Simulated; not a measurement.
**Run report: EuYMg$_{2}$Ge$_{2}$, single-point calculation (part 1 of 2)**

The run: single-point calculation of EuYMg$_{2}$Ge$_{2}$ (24 atoms in the cell). Method and program: DFT PBE, scalar-relativistic, plane waves, PAW, spin-polarised.

The structure derives from a Materials Project entry. It belongs to a series of runs on one base structure; here: search for the state of the open shells. Figures and captions count atoms from 1; the log counts them from 0 in places.

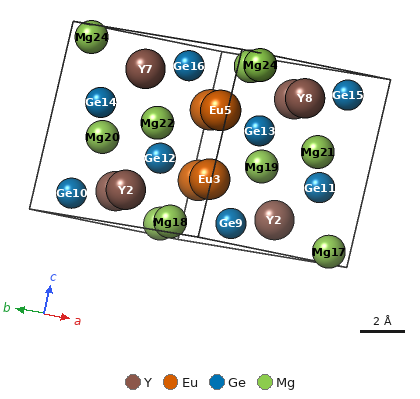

The input geometry (spheres-only view of the cell of the calculation, seen at an oblique angle; atoms are numbered from 1 in the order of the input). An atom can appear more than once, as a periodic image.

The input
```yaml
crystal:
  lattice:
    - [-7.3937698641, 4.3794796437, 0.0]
    - [7.3937698641, 4.3794796437, 0.0]
    - [0.0, -4.3794796437, -8.6508657568]
  atoms:
    - { symbol: "Y", position: [0.4738100656, 0.9532257895, 0.1790704702] }
    - { symbol: "Y", position: [0.9741185784, 0.4527089571, 0.180395589] }
    - { symbol: Eu, position: [0.2904128875, 0.2690631023, 0.3153502797], spin: 6.0 }
    - { symbol: Eu, position: [0.7912707884, 0.7773315364, 0.3140622942], spin: 6.0 }
    - { symbol: Eu, position: [0.204928297, 0.2222094261, 0.6748726087], spin: 6.0 }
    - { symbol: Eu, position: [0.7112222658, 0.7313021835, 0.6834250814], spin: 6.0 }
    - { symbol: "Y", position: [0.0211705409, 0.5430278854, 0.8180528402] }
    - { symbol: "Y", position: [0.5246756395, 0.0406174682, 0.8178286595] }
    - { symbol: Ge, position: [0.5477897098, 0.317734194, 0.1137467969] }
    - { symbol: Ge, position: [0.0479417497, 0.8228304388, 0.1186611956] }
    - { symbol: Ge, position: [0.9319231723, 0.2011844332, 0.3842945962] }
    - { symbol: Ge, position: [0.4288936501, 0.7020516718, 0.3846946101] }
    - { symbol: Ge, position: [0.5671741708, 0.29493435, 0.6136433529] }
    - { symbol: Ge, position: [0.0594519572, 0.7879866283, 0.6089521216] }
    - { symbol: Ge, position: [0.9554220449, 0.1838468832, 0.8832976505] }
    - { symbol: Ge, position: [0.4514832048, 0.6812229323, 0.8840088879] }
    - { symbol: Mg, position: [0.8325814478, 0.9749145068, 0.060898962] }
    - { symbol: Mg, position: [0.3350453298, 0.4779242135, 0.0656523] }
    - { symbol: Mg, position: [0.7670161511, 0.4126773245, 0.4382043877] }
    - { symbol: Mg, position: [0.2718654322, 0.9206599762, 0.4397137393] }
    - { symbol: Mg, position: [0.7275144077, 0.0771487494, 0.5590965975] }
    - { symbol: Mg, position: [0.2276556654, 0.5870436114, 0.5580394064] }
    - { symbol: Mg, position: [0.6663385739, 0.5195669205, 0.9400646894] }
    - { symbol: Mg, position: [0.1658583611, 0.0219710469, 0.9396146494] }
basis:
  ecutwfc: 420
kpoints:
  mp_grid: { grid: [1, 1, 1], shift: [0.0, 0.0, 0.0] }
hamiltonian:
  xc: pbe
scf:
  occupations: { method: gaussian, width: 0.05 }
output:
  forces: true
  stress: true
  eigenvalues: true
  populations: true
  hubbard: { sites: [{ species: Eu, l: f }] }
magnetization:
  spin_polarized: true
```

Hardware: 8 threads of AMD EPYC (Zen 5), 32 GiB of memory available, shared host.

Command:
```bash
dft run input.yaml --threads 8 --pin off --max-ram 14336MiB --backend cpu --events-out ev --progress --plain --runs-dir out
```

Log
```
Warning: where an SCF of this run starts from atoms to list the orders of its open shells, Eu (sites 2, 3, 4, 5, from 0) starts with 6.32 μB on its 4f shell, in the place of the 6.00 μB that the deck gives it: an open f shell starts with all that it can hold by Hund's first rule. To start from spheres of the given moment, type scf.initial_density.shell_occupations: []
Eu: projections on atomic orbitals take those of the free atom [Kr 4d10] 4f7 5s2 5p6 5d0 6s2, of charge +0.00 (hamiltonian.pseudopotentials.projection_atoms); the dataset's partial waves leave at most 1.0e-3 of an orbital's norm unspanned inside its sphere
Engine: dft, x86_64-unknown-linux-gnu
Pseudopotentials: kind: paw
Pseudopotential: Y, paw, valence charge 11, recommended cutoff 420 eV (normal), Y.paw
Pseudopotential: Eu, paw, valence charge 17, recommended cutoff 420 eV (normal), Eu.paw
Pseudopotential: Ge, paw, valence charge 14, recommended cutoff 420 eV (normal), Ge.paw
Pseudopotential: Mg, paw, valence charge 10, recommended cutoff 420 eV (normal), Mg.paw
Functional definition: PBE
  parameter kappa = 0.804
  parameter beta = 0.06672455060314922
  exchange = pbe_x(kappa = kappa, mu = beta*pi^2/3)
  correlation = pbe_c(beta = beta)
Crystal: 24 atoms, lattice volume = 560.245 Å³
Basis set: ecut = 420 eV, 10959 PW (Γ), exchange–correlation on 120×120×144 points (8 copies of the dense FFT grid, shifted against one another)
Bands: 197, of which v1, the nominal top of the filled ones, is band 152 counted from 1 (151 counted from 0)
Symmetry: 1 space group operations
Space group: P1 (ITA 1), of the structure as read, at distance tolerance 8.2e-5 Å
Magnetic group: BNS 1.1 (UNI 1), of the structure as read, at distance tolerance 8.2e-5 Å
k-points: 1
Non-local potential: Y, projectors of the file, l = 0: 3, l = 1: 2, l = 2: 2, l = 3: 1
Non-local potential: Eu, projectors of the file, l = 0: 3, l = 1: 2, l = 2: 2, l = 3: 3
Non-local potential: Ge, projectors of the file, l = 0: 2, l = 1: 2, l = 2: 3, l = 3: 1
Non-local potential: Mg, projectors of the file, l = 0: 3, l = 1: 2, l = 2: 1
PAW form: soft (Blöchl's): semilocal exchange-correlation on the pseudo side does not see the compensation charge
PAW one-centre angular grid: Y, 590 points (default); XC on 64 Gauss nodes
PAW one-centre angular grid: Eu, 590 points (default); XC on 64 Gauss nodes
PAW one-centre angular grid: Ge, 590 points (default); XC on 64 Gauss nodes
PAW one-centre angular grid: Mg, 110 points (default); XC on 64 Gauss nodes
Initial density: superposition of atomic densities (chi_scale 0.1, normalization cell, long waves kept (reshape's long-wave potential 0.02 eV rms))
Starting moments: Σ|m| = 24 μB on 4 of 24 sites
Initial wavefunctions: pseudopotential atomic-orbital guess
Functional: x = pbe(κ = 0.804, μ = 0.2195149727645171), c = pbe(β = 0.06672455060314922)
SCF iter   1: F=—  HF=-100219.108055 eV  |F-HF|=—  |Δ(HF+E_count)|=         —  Δρ=3.69e-2 (↑3.69e-2 ↓1.73e-2)  dr2=1.86e1  dr2_m=2.25e0  M=27.978 μB ∫|m|=29.623 μB  β_m=0.30  ethr=3.10e-3  ⟨swp⟩=6.5  Hψ=1695  notcnv=0  defer=1
Mixer restart at iter 1: flushing history
preconditioner: auto → Resta (q_TF=auto, 2.464 Å⁻¹)  ε∞=3.0  [insulator: Δε(μ)=0.129 eV  Ē_g=16.499 eV  σ=0.050 eV  W_gap=0.93  n_scr=144 (ndim 8)  ℏωp=23.5 eV  f_vac=0.000  D(μ)=8.35/eV (n_scr^D=40)  ε∞_Penn≈3.0]
spin=Collinear: Resta preconditioning applied to the charge; magnetization (m = ρ↑ − ρ↓) channel mixes plain (no charge-response kernel on spin).
SCF iter   2: F=—  HF=-100219.378981 eV  |F-HF|=—  |Δ(HF+E_count)|=   2.71e-1  Δρ=1.53e-2 (↑1.53e-2 ↓1.23e-2)  dr2=3.12e0  dr2_m=4.44e-1  M=25.568 μB ∫|m|=28.168 μB  β_m=0.33  ethr=3.10e-3  ⟨swp⟩=3.5  Hψ=664  notcnv=0  defer=50
preconditioner: auto → Kerker (q_TF=auto, 2.464 Å⁻¹)  [metal: Δε(μ)=0.011 eV  Ē_g=16.593 eV  σ=0.050 eV  W_gap=0.12  n_scr=144 (ndim 8)  ℏωp=23.5 eV  f_vac=0.000  D(μ)=48.35/eV (n_scr^D=574)]
spin=Collinear: Kerker preconditioning applied to the charge; magnetization (m = ρ↑ − ρ↓) channel mixes plain (no charge-response kernel on spin).
SCF iter   3: F=—  HF=-100219.773332 eV  |F-HF|=—  |Δ(HF+E_count)|=   3.94e-1  Δρ=1.19e-2 (↑1.19e-2 ↓9.09e-3)  dr2=1.72e0  dr2_m=2.49e-1  M=25.750 μB ∫|m|=28.629 μB  β_m=0.67  ethr=1.03e-3  ⟨swp⟩=2.5  Hψ=446  notcnv=0  defer=50
SCF iter   4: F=—  HF=-100220.574649 eV  |F-HF|=—  |Δ(HF+E_count)|=   8.01e-1  Δρ=5.93e-3 (↑5.93e-3 ↓3.11e-3)  dr2=3.91e-1  dr2_m=4.99e-2  M=25.297 μB ∫|m|=29.846 μB  β_m=0.61  ethr=5.67e-4  ⟨swp⟩=4.0  Hψ=648  notcnv=0  defer=50
SCF iter   5: F=—  HF=-100220.727201 eV  |F-HF|=—  |Δ(HF+E_count)|=   1.53e-1  Δρ=1.91e-3 (↑1.91e-3 ↓1.86e-3)  dr2=1.45e-1  dr2_m=8.80e-3  M=24.561 μB ∫|m|=30.391 μB  β_m=0.80  ethr=1.29e-4  ⟨swp⟩=3.5  Hψ=758  notcnv=0  defer=52
SCF iter   6: F=—  HF=-100220.798926 eV  |F-HF|=—  |Δ(HF+E_count)|=         —  Δρ=1.19e-3 (↑1.19e-3 ↓1.06e-3)  dr2=4.35e-2  dr2_m=3.20e-3  M=24.076 μB ∫|m|=30.757 μB  β_m=0.80  ethr=4.76e-5  ⟨swp⟩=2.5  Hψ=674  notcnv=0  defer=52
Mixer restart at iter 6: flushing history
SCF iter   7: F=—  HF=-100220.806827 eV  |F-HF|=—  |Δ(HF+E_count)|=   7.90e-3  Δρ=1.34e-3 (↑1.34e-3 ↓5.74e-4)  dr2=2.24e-2  dr2_m=2.40e-3  M=24.028 μB ∫|m|=30.820 μB  β_m=0.73  ethr=1.43e-5  ⟨swp⟩=2.0  Hψ=664  notcnv=0  defer=52
SCF iter   8: F=—  HF=-100220.808606 eV  |F-HF|=—  |Δ(HF+E_count)|=   1.78e-3  Δρ=4.81e-4 (↑4.81e-4 ↓4.15e-4)  dr2=8.64e-3  dr2_m=3.97e-4  M=24.016 μB ∫|m|=30.812 μB  β_m=0.77  ethr=7.38e-6  ⟨swp⟩=2.0  Hψ=686  notcnv=0  defer=56
SCF iter   9: F=—  HF=-100220.809685 eV  |F-HF|=—  |Δ(HF+E_count)|=   1.08e-3  Δρ=2.28e-4 (↑2.28e-4 ↓2.13e-4)  dr2=1.87e-3  dr2_m=6.51e-5  M=24.011 μB ∫|m|=30.839 μB  β_m=0.67  ethr=2.84e-6  ⟨swp⟩=2.0  Hψ=498  notcnv=0  defer=57
SCF iter  10: F=—  HF=-100220.809761 eV  |F-HF|=—  |Δ(HF+E_count)|=   7.55e-5  Δρ=7.41e-5 (↑7.41e-5 ↓6.97e-5)  dr2=1.78e-4  dr2_m=9.27e-6  M=24.008 μB ∫|m|=30.852 μB  β_m=0.77  ethr=6.16e-7  ⟨swp⟩=2.0  Hψ=618  notcnv=0  defer=58
SCF iter  11: F=—  HF=-100220.809840 eV  |F-HF|=—  |Δ(HF+E_count)|=   7.90e-5  Δρ=4.29e-5 (↑4.29e-5 ↓3.45e-5)  dr2=2.30e-5  dr2_m=4.92e-6  M=24.009 μB ∫|m|=30.858 μB  β_m=0.88  ethr=5.85e-8  ⟨swp⟩=2.0  Hψ=571  notcnv=0  defer=58
SCF iter  12: F=—  HF=-100220.817169 eV  |F-HF|=—  |Δ(HF+E_count)|=   7.33e-3  Δρ=3.88e-5 (↑3.88e-5 ↓2.40e-5)  dr2=6.99e-6  dr2_m=3.98e-6  M=24.009 μB ∫|m|=30.861 μB  β_m=0.77  ethr=7.58e-9  ⟨swp⟩=2.0  Hψ=628  notcnv=0  defer=58
SCF iter  13: F=—  HF=-100220.817189 eV  |F-HF|=—  |Δ(HF+E_count)|=   1.95e-5  Δρ=2.92e-5 (↑2.92e-5 ↓2.18e-5)  dr2=3.58e-6  dr2_m=2.82e-6  M=24.009 μB ∫|m|=30.862 μB  β_m=0.88  ethr=2.30e-9  ⟨swp⟩=2.0  Hψ=628  notcnv=0  defer=58
SCF iter  14: F=—  HF=-100220.817238 eV  |F-HF|=—  |Δ(HF+E_count)|=   4.94e-5  Δρ=2.25e-5 (↑2.25e-5 ↓1.90e-5)  dr2=1.40e-6  dr2_m=2.02e-6  M=24.009 μB ∫|m|=30.864 μB  β_m=0.94  ethr=1.18e-9  ⟨swp⟩=3.0  Hψ=762  notcnv=0  defer=58
SCF iter  15: F=—  HF=-100220.817280 eV  |F-HF|=—  |Δ(HF+E_count)|=   4.18e-5  Δρ=1.95e-5 (↑1.95e-5 ↓1.62e-5)  dr2=1.11e-6  dr2_m=1.51e-6  M=24.009 μB ∫|m|=30.866 μB  β_m=0.97  ethr=4.61e-10  ⟨swp⟩=3.0  Hψ=810  notcnv=0  defer=58
SCF iter  16: F=—  HF=-100220.817325 eV  |F-HF|=—  |Δ(HF+E_count)|=   4.48e-5  Δρ=1.65e-5 (↑1.65e-5 ↓1.30e-5)  dr2=1.07e-6  dr2_m=9.88e-7  M=24.009 μB ∫|m|=30.870 μB  β_m=0.99  ethr=3.66e-10  ⟨swp⟩=4.0  Hψ=854  notcnv=0  defer=58
SCF iter  17: F=—  HF=-100220.817351 eV  |F-HF|=—  |Δ(HF+E_count)|=   2.59e-5  Δρ=1.37e-5 (↑1.37e-5 ↓1.05e-5)  dr2=9.43e-7  dr2_m=6.43e-7  M=24.009 μB ∫|m|=30.873 μB  β_m=0.45  ethr=3.51e-10  ⟨swp⟩=3.0  Hψ=794  notcnv=0  defer=58
SCF iter  18: F=—  HF=-100220.817377 eV  |F-HF|=—  |Δ(HF+E_count)|=   2.63e-5  Δρ=8.19e-6 (↑8.19e-6 ↓6.85e-6)  dr2=5.83e-7  dr2_m=2.42e-7  M=24.009 μB ∫|m|=30.878 μB  β_m=0.87  ethr=3.10e-10  ⟨swp⟩=4.0  Hψ=854  notcnv=0  defer=58
SCF iter  19: F=—  HF=-100220.817392 eV  |F-HF|=—  |Δ(HF+E_count)|=   1.47e-5  Δρ=3.67e-6 (↑3.67e-6 ↓2.54e-6)  dr2=2.24e-7  dr2_m=2.57e-8  M=24.009 μB ∫|m|=30.885 μB  β_m=0.93  ethr=1.92e-10  ⟨swp⟩=4.0  Hψ=1000  notcnv=0  defer=58
SCF iter  20: F=—  HF=-100220.817392 eV  |F-HF|=—  |Δ(HF+E_count)|=   2.46e-7  Δρ=3.06e-6 (↑3.06e-6 ↓1.95e-6)  dr2=7.66e-8  dr2_m=1.93e-8  M=24.009 μB ∫|m|=30.884 μB  β_m=0.85  ethr=7.36e-11  ⟨swp⟩=2.0  Hψ=627  notcnv=0  defer=58
SCF iter  21: F=—  HF=-100220.817392 eV  |F-HF|=—  |Δ(HF+E_count)|=   1.17e-7  Δρ=5.02e-6 (↑5.02e-6 ↓1.53e-6)  dr2=1.85e-7  dr2_m=3.86e-8  M=24.009 μB ∫|m|=30.884 μB  β_m=0.92  ethr=2.52e-11  ⟨swp⟩=2.0  Hψ=628  notcnv=0  defer=58
SCF iter  22: F=—  HF=-100220.817392 eV  |F-HF|=—  |Δ(HF+E_count)|=   1.01e-7  Δρ=4.67e-6 (↑4.67e-6 ↓1.29e-6)  dr2=1.44e-7  dr2_m=3.35e-8  M=24.009 μB ∫|m|=30.885 μB  β_m=0.96  ethr=2.52e-11  ⟨swp⟩=2.0  Hψ=580  notcnv=0  defer=58
SCF iter  23: F=-100220.817392 eV  HF=-100220.817392 eV  |F-HF|=7.87e-8  |Δ(HF+E_count)|=   1.16e-7  Δρ=3.95e-6 (↑3.95e-6 ↓1.13e-6)  dr2=9.97e-8  dr2_m=2.43e-8  M=24.009 μB ∫|m|=30.884 μB  ethr=2.52e-11  ⟨swp⟩=12.0  Hψ=2449  notcnv=0
SCF 1 converged in 23 iterations: F = -100220.817392 eV  dr2 = 9.97e-8
  greatest PAW one-centre occupation: 1.000 electrons in one spin orbital (limit 2), on the Mg atom at site 16 (counted from 0), in its partial waves of l = 0
```

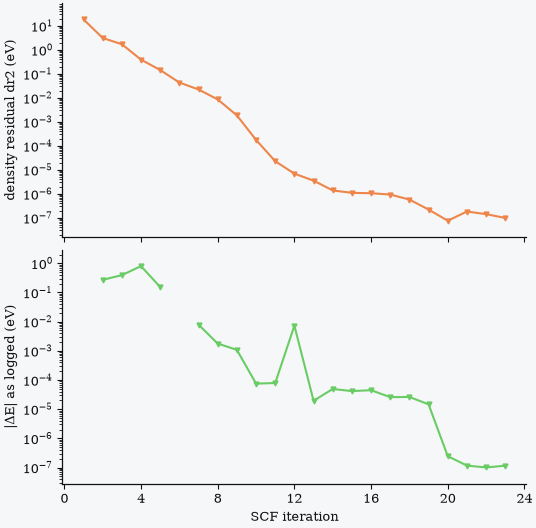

Convergence of the self-consistent field: density residual dr2 and size of the energy change against the SCF iteration. The residual comes down, with one marked jump up, by a factor of about 2.5, at step 21.

```
SCF converged after 23 iterations
Magnetization: 24.0087 μB (164.0044 up, 139.9956 down)
Absolute magnetization: 30.8902 μB (∫|ρ↑−ρ↓|, with the PAW one-centre terms)
Spin contamination: 3.1747 ħ² per cell (⟨S²⟩ above its minimum at these occupations)
Per-site moments (μB) at R_I (Å): [(-0.1763775707265177, 1.288797902785925), (-0.15091180612816216, 1.2824718461492541), (6.653240165106152, 1.283277251461978), (6.642260400672264, 1.2673478505560056), (6.647388167714704, 1.277106280550626), (6.651019271026564, 1.2693687234677893), (-0.15515523662431452, 1.2803441857992732), (-0.16636685073000151, 1.2765559849823394), (-0.08358495182119598, 1.1159229930999879), (-0.0799719032894373, 1.1281931185574565), (-0.09300873867834884, 1.1294735521721058), (-0.09390013717515111, 1.1108915728528652), (-0.09689262237655313, 1.1157945489937424), (-0.08934043669922297, 1.1141222573450589), (-0.08352689654338565, 1.1311127689452463), (-0.09040787909874662, 1.1307386268790354), (-0.024379485224379927, 1.1307386268790354), (-0.024543310187211162, 1.1311127689452463), (-0.02186575499787524, 1.1141222573450589), (-0.01328226872688462, 1.1157945489937424), (-0.0072229762760489405, 1.1204399117060657), (-0.02667424975530177, 1.1108915728528652), (-0.0287670638222666, 1.1159229930999879), (-0.020645071449705756, 1.1281931185574565)]
Free energy (F): -100220.817392 eV
Harris-Foulkes:  -100220.817392 eV  (|F-HF|=7.87e-8)
Internal energy: -100220.815336 eV  (E = F + TS)
E sigma→0 (E₀):  -100220.816364 eV
Entropy (-TS):   -0.002056 eV (-0.086 meV/atom)
Fermi energy:    9.727661 eV
--- Per-component energies (eV) ---
  E_band       = -4079.394329
  E_kinetic    = 4148.886515
  E_local      = -41422.284189  (includes V_loc(G=0)·N_el)
  E_nonlocal   = 6164.332954
  E_hartree    = 16637.792971
  E_xc         = -2253.018634
  E_vxc        = -2443.113447  (∫ρ·V_xc dr)
  E_paw        = -55331.975113  (= ΣΔE_a)
  E_vpaw       = -3802.813444  (= ΣTr[D̂ρ^β])
  E_aug_tail   = 0.002426  (compensation charges beyond the density's cutoff)
  E_ewald      = -28164.552266
  E_smearing   = -0.002056  (= −TS)
  E_closure    = 0.000000  (closes the sum)
  Σ components = -100220.817392   (vs F -100220.817392, Δ=0.00e0)
```

Run time: the PBE single point behind this (24 atoms in its input) needed 3.7 s of wall time on 8 threads of AMD EPYC 9R45 (Zen 5). The machine was shared, so the time is rough. The program was a development build.
